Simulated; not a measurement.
# Spin-resolved bands of monolayer VCl₂O

A single sheet of VCl₂O, cut from the crystal (space group Immm), with relaxed atoms (a = 3.466 Å and b = 3.576 Å in the plane). The run ends with a net moment of 1.0 μB a cell. Computed with r²SCAN+U (a plane-wave cutoff of 500 eV and 8 × 8 × 1 k-points). Zero is the highest filled state on the path.

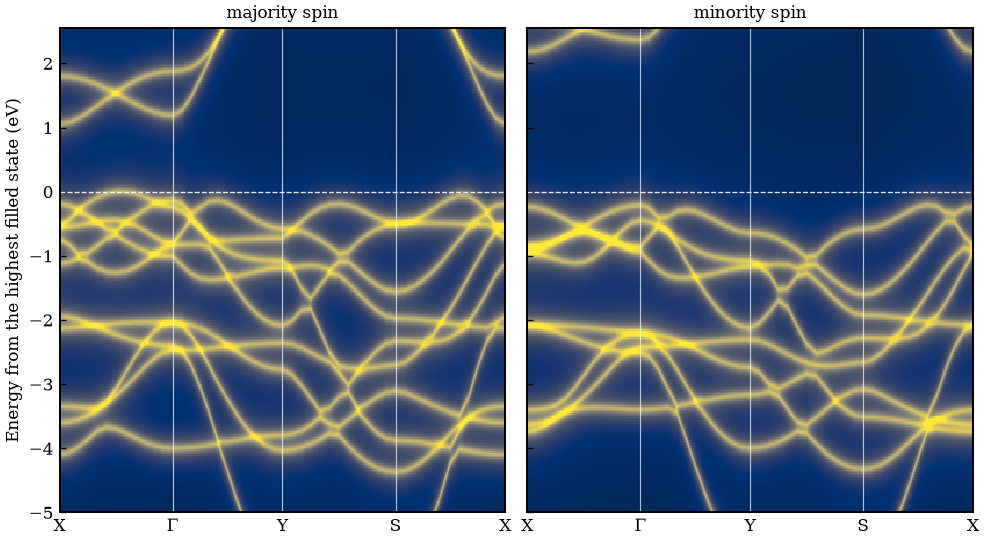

Both spins have a gap on this path: 1.05 eV for the majority, 2.39 eV for the minority. At Γ, 10 majority and 9 minority levels are filled in the window shown. The state was reached from one start with parallel moments; other magnetic orders weren't compared here. For this picture levels are drawn 120 meV wide (full width at half height), and joined by number between the computed points, so a crossing can look like a narrow gap; bright means much weight. Whether VCl₂O takes this crystal structure at room conditions isn't tested here. Spin–orbit coupling is left out.

The run (SCF, states at listed k-points, fields at the nuclei and DOS, r2SCAN+U, spin-polarised, VCl2O, 4 atoms, k-mesh 8×8×1, cutoff 500 eV) took 55 s on 2 threads of Arm Neoverse V2, shared host.
